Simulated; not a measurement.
# YN3H6: single-point calculation

The run: single-point calculation of YN3H6, SMILES [NH2][Y]([NH2])[NH2]. Method and program: RKS SPW92 (LDA)/def2-TZVPP.

The geometry comes from this level: PBE0-D4/def2-TZVP.

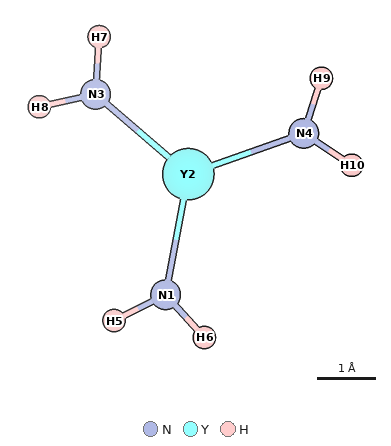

The structure as given in the input (ball-and-stick view, seen on its broad side; atoms are numbered from 1 in the order of the input). Sticks mark near contacts.

## Key numbers

- outcome: converged
- total energy: −5575.1372 eV
- SCF solution under orbital rotations: stable
- HOMO: −5.19 eV
- LUMO: −2.06 eV
- hardware: 4 threads of Arm Neoverse V1, 23 GiB of memory available, shared host
- wall time: 1.1 s (CPU time 3.5 s)
- peak memory: 0.25 GiB

## Input
```yaml
crystal:
  periodic: [false, false, false]
  atoms:
    - {symbol: N, position_ang: [-1.676294, 0.898828, -1.008852]}
    - {symbol: Y, position_ang: [-0.000553, -0.000447, 0.001284]}
    - {symbol: N, position_ang: [0.514646, -2.054758, -0.387777]}
    - {symbol: N, position_ang: [1.161809, 1.155742, 1.397504]}
    - {symbol: H, position_ang: [-2.291778, 0.457522, -1.682459]}
    - {symbol: H, position_ang: [-2.011545, 1.850069, -0.908767]}
    - {symbol: H, position_ang: [1.276320, -2.582543, 0.022802]}
    - {symbol: H, position_ang: [0.044695, -2.692365, -1.020167]}
    - {symbol: H, position_ang: [1.967044, 0.843763, 1.928052]}
    - {symbol: H, position_ang: [1.015646, 2.124179, 1.658379]}
basis:
  gaussian: {orbitals: def2-TZVPP}
hamiltonian: {xc: lda}
output: {orbitals: {seedname: orbitals}}
```

Launch command:
```bash
dft run in.yaml --threads 4 --pin off --events-out ev --progress --plain --max-ram 10444MiB
```

## Log
```
Functional definition: SPW92
  name "SPW92"
  cite "Dirac, Proc. Camb. Phil. Soc. 26, 376 (1930) doi:10.1017/S0305004100016108"
  cite "Slater, Phys. Rev. 81, 385 (1951) doi:10.1103/PhysRev.81.385"
  cite "Perdew & Wang, Phys. Rev. B 45, 13244 (1992) doi:10.1103/PhysRevB.45.13244"
  exchange = slater_x
  correlation = pw_c
1168 factors; their error is unknown
mean field evaluation 1: about -5539.2523 eV, gradient 1.4e2 eV
mean field evaluation 2: about -5337.1724 eV, gradient 2.7e2 eV
mean field evaluation 4: about -5573.8601 eV, gradient 2.1e1 eV
mean field evaluation 8: about -5575.1371 eV, gradient 2.8e-1 eV
mean field evaluation 16: about -5575.1372 eV, gradient 1.4e-5 eV
mean field -5575.13715363 eV, -204.8825114321 hartree, gradient 1.4e-5 eV, S^2 0.000000; 0 other end points of the search recorded, 0 dependent functions left out
reference -5575.13721754 eV, -204.8825137808 hartree; 19, 19 occupied and 214, 214 virtual orbitals, 1168 factors
Total energy: -5575.13721754 eV, -204.8825137808 hartree
```

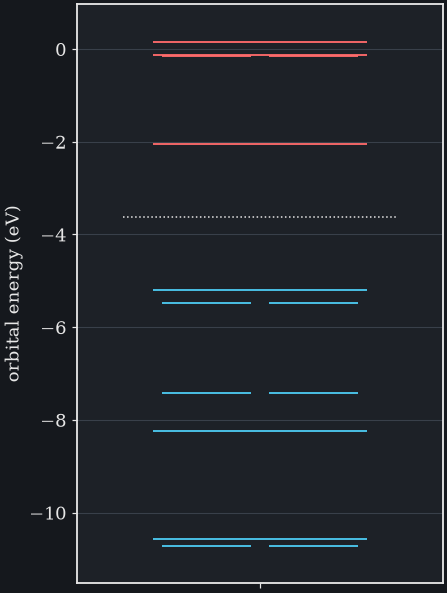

Orbital energies near the frontier; the dotted line parts filled from empty levels, and levels within 0.02 eV of each other stand side by side. Highest filled −5.19 eV, lowest empty −2.06 eV, 3.13 eV apart.
